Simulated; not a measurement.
# Monolayer Bi2Te3: surface electronic structure, part 2 of 3

Wanted: the bands by layer, the work function or ionisation potential, and valence spectra of monolayer Bi2Te3.

DFT, r2SCAN, plane-wave PAW, default files, scalar-relativistic (the session's first sound run).

So far, gap on the k-mesh (eV): step 2 (the crystal that the slab is cut from) 0.518.

### Step 4. Layer-resolved bands, DOS and potential

The main run: bands along the zone's path, the projected DOS and the planar potential.

Contents of input.yaml:

```yaml
crystal:
  lattice:
    - [4.386, 0.0, 0.0]
    - [-2.193, 3.798387421, 0.0]
    - [0.0, 0.0, 22.5530903334]
  atoms:
    - { symbol: Te, position: [0.3333333333, 0.6666666667, 0.6667427614] }
    - { symbol: Bi, position: [0.0, 0.0, 0.5907819536] }
    - { symbol: Te, position: [0.6666666667, 0.3333333333, 0.5] }
    - { symbol: Bi, position: [0.3333333333, 0.6666666667, 0.4092180464] }
    - { symbol: Te, position: [0.0, 0.0, 0.3332572386] }
kpoints:
  mp_grid: { grid: [6, 6, 1] }
scf:
  occupations: { method: fermi_dirac, width: 0.02 }
  n_extra_bands: 11
hamiltonian:
  xc: r2scan
  pseudopotentials: { kind: paw }
output:
  forces: true
  write_potential: true
  volumetric_format: []
  efg: { contact_densities: true }
  dos:
    projected: true
    de: 0.05
    e_range: [-30, 12]
    method: { smearing: { sigma: 0.12, scheme: gaussian } }
  eigenstates:
    kpoints:
      - [0.33333333, 0.33333333, 0.0]
      - [0.31666667, 0.31666667, 0.0]
      - [0.3, 0.3, 0.0]
      - [0.28333333, 0.28333333, 0.0]
      - [0.26666667, 0.26666667, 0.0]
      - [0.25, 0.25, 0.0]
      # [... 40 more points ...]
      - [0.36666667, 0.26666667, 0.0]
      - [0.35, 0.3, 0.0]
    e_range: [-8.0, 6.0]
    unfold:
      supercell_matrix: [[1, 0, 0], [0, 1, 0], [0, 0, 1]]
      layers:
        axis: 3
        edges: [0.155898, 0.438382, 0.438482, 0.561518, 0.561618, 0.844102]
```

The run is started by

```sh
$ dft run input.yaml --threads 4 --pin off --max-ram 12288MiB --backend cpu --events-out ev --progress --plain --runs-dir out
```

Numbers of over 12 decimals in the logs are rounded to 6 here.

Log:

```text
[...]
Crystal: 5 atoms, lattice volume = 375.728 Å³
Basis set: ecut = 500 eV, 9413 PW (Γ), exchange–correlation on 128×128×720 points (64 copies of the dense FFT grid, shifted against one another)
Bands: 50, of which v1, the nominal top of the filled ones, is band 39 counted from 1 (38 counted from 0)
Symmetry: 12 space group operations
[...]
k-points: 7 of 36
[...]
SCF iter   1: F=—  HF=-45807.834733 eV  |F-HF|=—  |Δ(HF+E_count)|=         —  Δρ=2.45e-3  dr2=1.27e-1  dr2_τ=6.08e-3  ethr=1.77e-3  ⟨swp⟩=10.3  Hψ=1734  notcnv=0  defer=1
[...]
SCF iter   7: F=-45807.843939 eV  HF=-45807.843939 eV  |F-HF|=1.16e-7  |Δ(HF+E_count)|=   5.67e-7  Δρ=4.11e-6  dr2=8.19e-8  dr2_τ=1.61e-9  ethr=1.28e-10  ⟨swp⟩=22.1  Hψ=3456  notcnv=0
SCF 1 converged in 7 iterations: F = -45807.843939 eV  dr2 = 8.19e-8
[...]
SCF converged after 7 iterations
Free energy (F): -45807.843939 eV
[...]
Internal energy: -45807.843939 eV  (E = F + TS)
E sigma→0 (E₀):  -45807.843939 eV
Fermi energy:    1.382781 eV
[...]
--- Forces (eV/Å), atoms counted from 1 ---
  atom   1  Te    -0.00000000     0.00000000     0.03603041
  atom   2  Bi    -0.00000000    -0.00000000     0.03547002
  atom   3  Te     0.00000000     0.00000000     0.00000000
  atom   4  Bi     0.00000000     0.00000000    -0.03547002
  atom   5  Te     0.00000000    -0.00000000    -0.03603041
  max |Σ_I F_I| component: 6.94e-18 eV/Å
[...]
atom   1  Te V_zz =    -6.141837   η = 0.0000   by run symmetry: allowed
            electrostatic potential = -8639.670379 V   contact ρ = 1467834.048639 e/Å³
  atom   2  Bi V_zz =    +2.240214   η = 0.0000   by run symmetry: allowed
            electrostatic potential = -17819.623817 V   contact ρ = 17899066.212331 e/Å³
  atom   3  Te V_zz =   +11.504003   η = 0.0000   by run symmetry: allowed
            electrostatic potential = -8639.834974 V   contact ρ = 1467821.882301 e/Å³
  atom   4  Bi V_zz =    +2.240214   η = 0.0000   by run symmetry: allowed
            electrostatic potential = -17819.623817 V   contact ρ = 17899066.212331 e/Å³
  atom   5  Te V_zz =    -6.141837   η = 0.0000   by run symmetry: allowed
            electrostatic potential = -8639.670379 V   contact ρ = 1467834.048639 e/Å³
--- Band table (eV; the first three rows and the last of 7) ---
  k-point 0: bands = [... 35 lower, -0.0452, 0.3169, 0.3637, 0.3637, 2.0255, 2.4559, 2.4559, 3.3956, ... 7 higher]
  k-point 1: bands = [... 35 lower, -0.5494, 0.3758, 0.4176, 0.7042, 2.4290, 2.8218, 2.9800, 3.7420, ... 7 higher]
  k-point 2: bands = [... 35 lower, -0.8549, -0.2380, 0.2553, 0.3413, 2.5633, 3.1554, 3.3847, 4.2576, ... 7 higher]
  k-point 6: bands = [... 35 lower, -1.5961, -0.4415, 0.3184, 0.3184, 2.9728, 3.5785, 3.5785, 4.9000, ... 7 higher]
```

Elapsed: 20 s, on 4 threads of AMD EPYC 9R14 (Zen 4), shared host; peak memory 1.7 GiB.

This step gave:

```
free energy                                                         : -45807.8439 eV
share of occupied states in no projected shell                      : 0.0039 of the occupied states in the window
ionisation potential, upper face                                    : 5.632 eV
upper vacuum level less the lowest empty level (Kohn–Sham affinity) : 4.347 eV
ionisation potential, lower face                                    : 5.632 eV
gap on the path                                                     : 1.285 eV
```

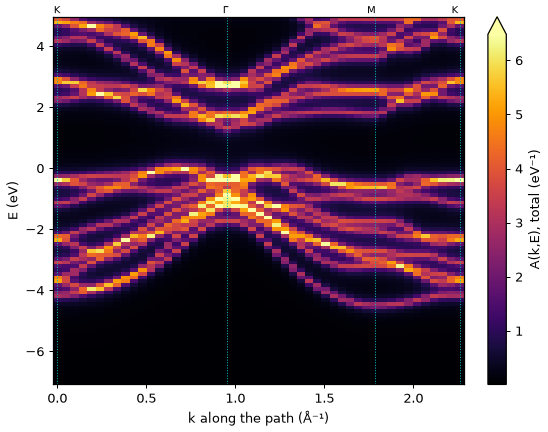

A(k,E), total over k along the path and E. Zero: valence-band maximum.

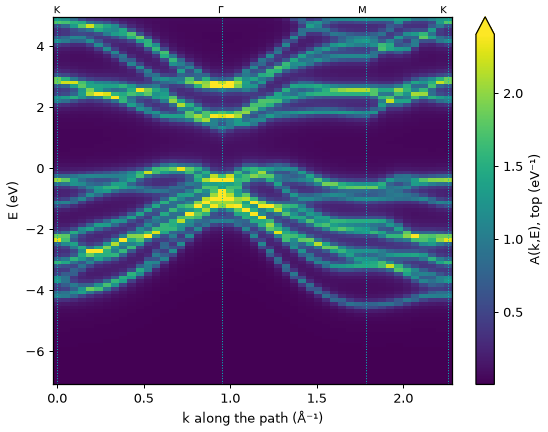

A(k,E), top over k along the path and E. Zero: valence-band maximum.

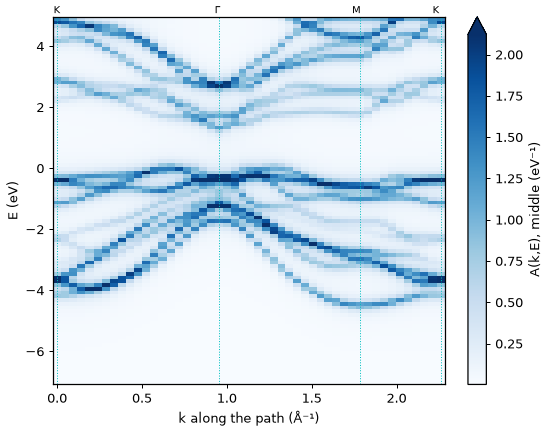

A(k,E), middle over k along the path and E. Zero: valence-band maximum.

Peaks of A(k,E) at the labelled points: for each region the eleven nearest the zero at most, each over 6 % of that point's highest, and the highest may be left out; weight and spread sum the levels within three half widths or 0.3 eV, so near peaks share levels. Peaks of the spectral function, the first 40 of 84 rows:

| point | weight on | E (eV) | A (1/eV) | weight near the peak | rms spread of levels (eV) |
| --- | --- | --- | --- | --- | --- |
| K | total | -4.14 | 3.473 | 1 | 0 |
| K | total | -3.64 | 6.616 | 2 | 0 |
| K | total | -3.08 | 3.511 | 1 | 0 |
| K | total | -2.3 | 6.509 | 2 | 0 |
| K | total | -1.14 | 3.366 | 1 | 0 |
| K | total | -0.38 | 6.452 | 2 | 0 |
| K | total | 2.28 | 3.363 | 1 | 0 |
| K | total | 2.88 | 6.486 | 2 | 0 |
| K | total | 4.2 | 3.391 | 1 | 0 |
| K | total | 4.82 | 6.439 | 2 | 0 |
| K | top | -4.14 | 1.248 | 0.368 | 0 |
| K | top | -3.64 | 1.612 | 0.473 | 0 |
| K | top | -3.08 | 1.617 | 0.477 | 0 |
| K | top | -2.3 | 2.839 | 0.876 | 0 |
| K | top | -1.14 | 1.063 | 0.314 | 0 |
| K | top | -0.38 | 2.033 | 0.629 | 0 |
| K | top | 2.28 | 1.458 | 0.437 | 0 |
| K | top | 2.88 | 2.546 | 0.784 | 0 |
| K | top | 4.2 | 1.237 | 0.367 | 0 |
| K | top | 4.82 | 2.088 | 0.647 | 0 |
| K | middle | -4.14 | 0.975 | 0.264 | 0 |
| K | middle | -3.64 | 3.389 | 1.053 | 0 |
| K | middle | -3.08 | 0.277 | 0.047 | 0 |
| K | middle | -2.3 | 0.827 | 0.247 | 0 |
| K | middle | -1.14 | 1.238 | 0.372 | 0 |
| K | middle | -0.38 | 2.385 | 0.742 | 0 |
| K | middle | 2.28 | 0.445 | 0.126 | 0 |
| K | middle | 2.88 | 1.391 | 0.43 | 0 |
| K | middle | 4.2 | 0.913 | 0.266 | 0 |
| K | middle | 4.82 | 2.258 | 0.705 | 0 |
| Γ | total | -1.72 | 3.603 | 1 | 0 |
| Γ | total | -1.18 | 7.541 | 4 | 0.134 |
| Γ | total | -0.92 | 8.279 | 5 | 0.173 |
| Γ | total | -0.36 | 9.621 | 3 | 0.022 |
| Γ | total | 1.32 | 3.624 | 1 | 0 |
| Γ | total | 1.76 | 6.648 | 2 | 0 |
| Γ | total | 2.74 | 9.003 | 3 | 0.028 |
| Γ | top | -1.72 | 1.017 | 0.272 | 0 |
| Γ | top | -1.18 | 2.459 | 1.553 | 0.131 |
| Γ | top | -0.92 | 3.701 | 1.993 | 0.164 |

The DOS has structure finer than the step of the table below, so its rows give means over 2.5 eV, whole bins alone (the curve runs from -25.3 to 6.45 eV). Peaks (eV: height): total -23.45: 84.3; Te 5p -2.35: 3.74, -1.85: 4.76, -0.95: 5.18, -0.35: 8.10; Te 5s -10.35: 5.63, -9.85: 2.04, -9.55: 1.88, -8.85: 1.52; Bi 6p -1.85: 2.64, 2.15: 3.14, 2.55: 4.31, 3.75: 2.41; Bi 6s -12.35: 1.46, -11.25: 2.29, -9.55: 1.20, -8.85: 1.14.

DOS against E, zero at the valence-band maximum; means over each step; values in states/eV/cell:

| E (eV) | total | Te 5p | Te 5s | Bi 6p | Bi 6s | Bi 5d |
| --- | --- | --- | --- | --- | --- | --- |
| -22.5 | 8.00 | 0.00582 | 0.00257 | 2.8e-4 | 1.2e-5 | 7.99 |
| -20.0 | 0 | 0 | 0 | 0 | 0 | 0 |
| -17.5 | 0 | 0 | 0 | 0 | 0 | 0 |
| -15.0 | 0 | 0 | 0 | 0 | 0 | 0 |
| -12.5 | 1.25 | 0.0852 | 0.461 | 0.0690 | 0.635 | 4.3e-4 |
| -10.0 | 2.45 | 0.0868 | 1.50 | 0.198 | 0.660 | 0.00231 |
| -7.5 | 0.293 | 0.0140 | 0.149 | 0.0110 | 0.119 | 0 |
| -5.0 | 0.526 | 0.280 | 0.0121 | 0.229 | 5.7e-4 | 1.5e-4 |
| -2.5 | 4.06 | 2.43 | 0.111 | 1.45 | 0.0357 | 0.00205 |
| 0.0 | 2.62 | 2.34 | 0.00969 | 0.110 | 0.123 | 0.00304 |
| 2.5 | 3.25 | 1.18 | 0.118 | 1.78 | 0.0196 | 6.6e-4 |
| 5.0 | 2.83 | 0.658 | 0.0213 | 0.771 | 0.00153 | 0 |

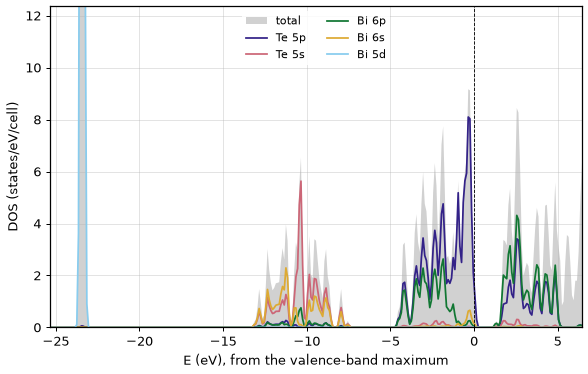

DOS against E. The peaks of deep states run off the scale.

Sums over each group's atoms; a table of it gives point samples, which can step over narrow peaks. The DOS of the group by E, zero at the valence-band maximum; 7 of 12 lines; values in states/eV:

| E (eV) | layer 3: Te 5p | layer 1: Te 5p | other layers: Te 5p | layer 2: Bi 6p | other layers: Bi 6p | layer 2: Bi 6s | other layers: Bi 6s |
| --- | --- | --- | --- | --- | --- | --- | --- |
| -15 | 0 | 0 | 0 | 0 | 0 | 0 | 0 |
| -10 | 0.0359 | 0.0181 | 0.0181 | 0.0624 | 0.0624 | 0.225 | 0.225 |
| -5 | 1.8e-5 | 5.8e-6 | 5.8e-6 | 1.2e-5 | 1.2e-5 | 0 | 0 |
| 0 | 0.744 | 0.662 | 0.662 | 0.0315 | 0.0315 | 0.0903 | 0.0903 |
| 5 | 0.530 | 0.223 | 0.223 | 0.527 | 0.527 | 6.9e-4 | 6.9e-4 |

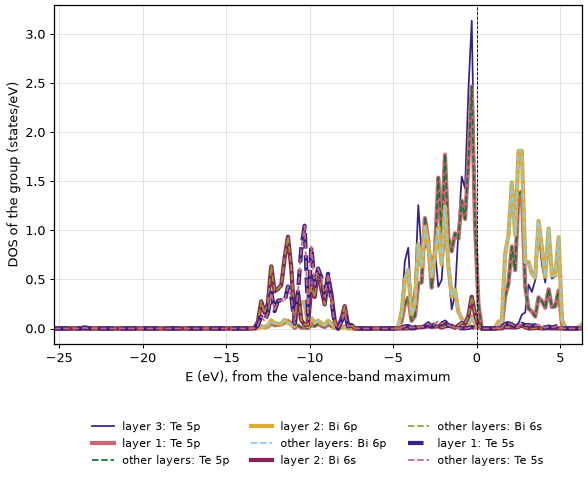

DOS of the group, plotted against E.

Simulated valence spectra by photon energy, shown to 13 eV, since a deeper line would dwarf them at some energies; the 100 % can be that line's tail at the edge; this run's widths, added to any smearing of the DOS itself: Gaussian 0.35 eV, Lorentzian 0.1 eV plus 0.08 an eV of depth. Intensity against binding energy, zero at the valence-band maximum; values in % of the maximum within 13 eV:

| binding energy (eV) | 21.2 eV | 60 eV | 1486.7 eV | 2984.3 eV | 9251.7 eV |
| --- | --- | --- | --- | --- | --- |
| 0 | 46.3 | 46.3 | 47.1 | 47.4 | 48.3 |
| 2 | 78.2 | 99.3 | 67.9 | 72.7 | 84.4 |
| 4 | 27.2 | 45.8 | 23.8 | 26.2 | 31.5 |
| 6 | 1.51 | 20.9 | 4.59 | 5.09 | 6.33 |
| 8 | 2.38 | 36.6 | 15.7 | 18.2 | 29.4 |
| 10 | 5.95 | 82.4 | 45.9 | 53.2 | 88.2 |
| 12 | - | 66.7 | 31.2 | 36.7 | 61.1 |

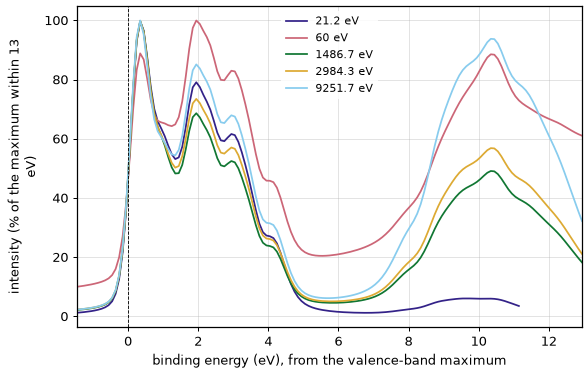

Intensity, plotted against binding energy.

Maxima picked by a test of local sharpness, so broad peaks and shoulders can be missing; peaks within 0.45 eV of a curve's cut are left out. Valence peaks, by row:

| photon energy (eV) | binding energy (eV) | height (% of the maximum within 13 eV) | main shell | its share (%) |
| --- | --- | --- | --- | --- |
| 21.2 | 2.971 | 61.72 | Te 5p | 60.03 |
| 21.2 | 1.921 | 79.16 | Te 5p | 65.47 |
| 21.2 | 0.3714 | 100 | Te 5p | 95.21 |
| 60 | 23.42 | 5345 | Bi 5d | 99.99 |
| 60 | 10.37 | 88.65 | Te 5s | 53.27 |
| 60 | 2.971 | 83.18 | Bi 6p | 47.26 |
| 60 | 1.971 | 100 | Bi 6p | 43.73 |
| 60 | 0.3714 | 89.18 | Te 5p | 73.62 |
| 1487 | 23.42 | 542.8 | Bi 5d | 99.94 |
| 1487 | 10.37 | 49.16 | Te 5s | 72.69 |
| 1487 | 2.971 | 52.55 | Te 5p | 66.82 |
| 1487 | 1.921 | 68.69 | Te 5p | 71.07 |
| 1487 | 0.3714 | 100 | Te 5p | 90.45 |
| 2984 | 23.42 | 572.1 | Bi 5d | 99.94 |
| 2984 | 10.37 | 56.91 | Te 5s | 70.97 |
| 2984 | 2.971 | 57.13 | Te 5p | 59.69 |
| 2984 | 1.921 | 73.53 | Te 5p | 64.43 |
| 2984 | 0.3714 | 100 | Te 5p | 87.88 |
| 9252 | 23.42 | 405.4 | Bi 5d | 99.86 |
| 9252 | 10.37 | 93.89 | Te 5s | 71.02 |
| 9252 | 2.971 | 68.05 | Te 5p | 44.62 |
| 9252 | 1.921 | 85.14 | Te 5p | 49.52 |
| 9252 | 0.3214 | 100 | Te 5p | 77.66 |

From the valence-band maximum. Planar mean, electrostatic potential against z:

| z (Å) | planar mean, electrostatic potential (eV) |
| --- | --- |
| 0 | 5.63 |
| 1 | 5.63 |
| 2 | 5.63 |
| 3 | 5.63 |
| 4 | 5.63 |
| 5 | 5.60 |
| 6 | 5.01 |
| 7 | 0.345 |
| 8 | -1.41 |
| 9 | -9.33 |
| 10 | -1.64 |
| 11 | 1.14 |
| 12 | -0.782 |
| 13 | -8.07 |
| 14 | -4.21 |
| 15 | 2.01 |
| 16 | 2.56 |
| 17 | 5.46 |
| 18 | 5.62 |
| 19 | 5.63 |
| 20 | 5.63 |
| 21 | 5.63 |
| 22 | 5.63 |

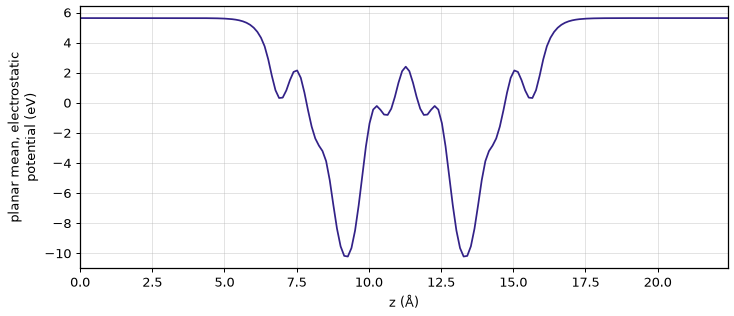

Planar mean, electrostatic potential against z.

Broadened DOS, unweighted empty DOS against E, zero at the valence-band maximum; read off at these points:

| E (eV) | broadened DOS, unweighted empty DOS (states/eV/cell) |
| --- | --- |
| 0.50 | 2.2e-4 |
| 1.00 | 0.0452 |
| 1.50 | 0.961 |
| 2.00 | 3.76 |
| 2.50 | 5.67 |
| 3.00 | 3.20 |
| 3.50 | 2.61 |
| 4.00 | 3.10 |
| 4.50 | 3.50 |
| 4.75 | 3.58 |
| 5.00 | 3.21 |
| 5.50 | 2.38 |

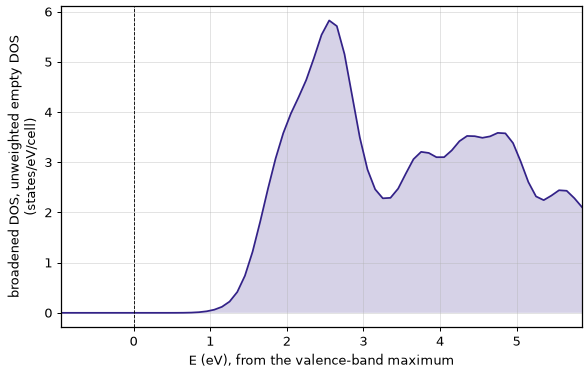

Broadened DOS, unweighted empty DOS, plotted against E.

Recipe: projected DOS times atomic cross section and asymmetry factor (linear light, 0° from the polarisation), occupied states only, Fermi edge at 300 K, a Lorentzian width of 0.1 eV growing by 0.08 eV per eV of binding energy, and a resolution of 0.35 eV. Each atom is damped by exp[−depth/(λ cos θ)], θ = 0° from the normal, λ from the universal curve. Curves are cut 10 eV under the photon energy, above any shell that the free atom's threshold puts out of reach, or at the lower edge of the window: 11.2 eV at 21.2 eV, 25.4 eV at 60 eV, 25.4 eV at 1486.7 eV, 25.4 eV at 2984.3 eV and 25.4 eV at 9251.7 eV. Matrix elements of the solid and inelastic losses aren't modelled, nor non-dipole terms, which matter above 3 keV.

How the area divides among the shells (%):

| shell | 21.2 eV | 60 eV | 1486.7 eV | 2984.3 eV | 9251.7 eV |
| --- | --- | --- | --- | --- | --- |
| Te 5s | 0.3 | 1.1 | 6.3 | 6.7 | 12.8 |
| Te 5p | 70.1 | 0.9 | 10.0 | 9.1 | 9.5 |
| Bi 6s | 2.7 | 0.1 | 2.7 | 3.4 | 8.2 |
| Bi 6p | 26.9 | 0.8 | 2.1 | 2.8 | 5.5 |
| Bi 5d | 0.0 | 97.1 | 78.8 | 78.0 | 64.1 |

Cross sections used, in Mb an electron:

| shell | 21.2 eV | 60 eV | 1486.7 eV | 2984.3 eV | 9251.7 eV |
| --- | --- | --- | --- | --- | --- |
| Te 5s | 0.034 | 0.061 | 8.4e-4 | 2.4e-4 | 2.5e-5 |
| Te 5p | 1.4 | 0.050 | 6.2e-4 | 1.5e-4 | 9.8e-6 |
| Bi 6s | 0.44 | 0.022 | 5.5e-4 | 1.8e-4 | 2.3e-5 |
| Bi 6p | 1.4 | 0.071 | 3.6e-4 | 1.2e-4 | 1.3e-5 |
| Bi 5d | - | 3.4 | 0.0041 | 0.0010 | 4.9e-5 |

Regions along c: top from 12.7 to 19.0 Å, middle from 9.9 to 12.7 Å.

States with weight above 0.08 nearest the zero at K of the zone, within the window kept, -4.5 to 5.0 eV (levels that the program groups as degenerate share a row):

| E (eV) | weight, total | weight, top | weight, middle |
| --- | --- | --- | --- |
| -4.15 | 1.00 | 0.37 | 0.26 |
| -3.65 | 2.00 | 0.47 | 1.05 |
| -3.07 | 1.00 | 0.48 | 0.05 |
| -2.30 | 2.00 | 0.88 | 0.25 |
| -1.15 | 1.00 | 0.31 | 0.37 |
| -0.39 | 2.00 | 0.63 | 0.74 |
| 2.27 | 1.00 | 0.44 | 0.13 |
| 2.87 | 2.00 | 0.78 | 0.43 |
| 4.20 | 1.00 | 0.37 | 0.27 |
| 4.83 | 2.00 | 0.65 | 0.70 |

States with weight above 0.08 nearest the zero at Γ of the zone, within the window kept, -4.5 to 5.0 eV (levels that the program groups as degenerate share a row):

| E (eV) | weight, total | weight, top | weight, middle |
| --- | --- | --- | --- |
| -1.72 | 1.00 | 0.27 | 0.46 |
| -1.19 | 2.00 | 0.61 | 0.78 |
| -0.93 | 2.00 | 0.94 | 0.11 |
| -0.75 | 1.00 | 0.44 | 0.12 |
| -0.39 | 1.00 | 0.41 | 0.17 |
| -0.34 | 2.00 | 0.53 | 0.93 |
| 1.32 | 1.00 | 0.32 | 0.36 |
| 1.75 | 2.00 | 0.82 | 0.36 |
| 2.69 | 1.00 | 0.29 | 0.42 |
| 2.75 | 2.00 | 0.77 | 0.45 |

States with weight above 0.08 nearest the zero at M of the zone, within the window kept, -4.5 to 5.0 eV (levels that the program groups as degenerate share a row):

| E (eV) | weight, total | weight, top | weight, middle |
| --- | --- | --- | --- |
| -2.99 | 1.00 | 0.28 | 0.44 |
| -2.71 | 1.00 | 0.31 | 0.38 |
| -2.05 | 1.00 | 0.47 | 0.05 |
| -1.76 | 1.00 | 0.43 | 0.15 |
| -1.00 | 1.00 | 0.31 | 0.37 |
| -0.63 | 1.00 | 0.38 | 0.24 |
| -0.55 | 1.00 | 0.26 | 0.48 |
| 1.79 | 1.00 | 0.39 | 0.21 |
| 2.49 | 1.00 | 0.41 | 0.18 |
| 2.59 | 1.00 | 0.41 | 0.18 |

The largest force component on a free atom is 0.036 eV/Å, a little over the usual target of 0.03 eV/Å.

[end of part 2 of 3]

[Logs are printed without paths, hosts, clocks, repeated set-up lines and the standing remarks that a program may print on its own settings, such as how far it seeks lower states.]

[Hosts, paths, dates, database ids (printed as entryN), source tags and the programs' standing remarks are cut or masked in the printed files.]

[Maps of the electrostatic potential energy from the program leave out the sawtooth potential of an applied field or a dipole correction, so their vacuum need not be flat; work functions include it.]
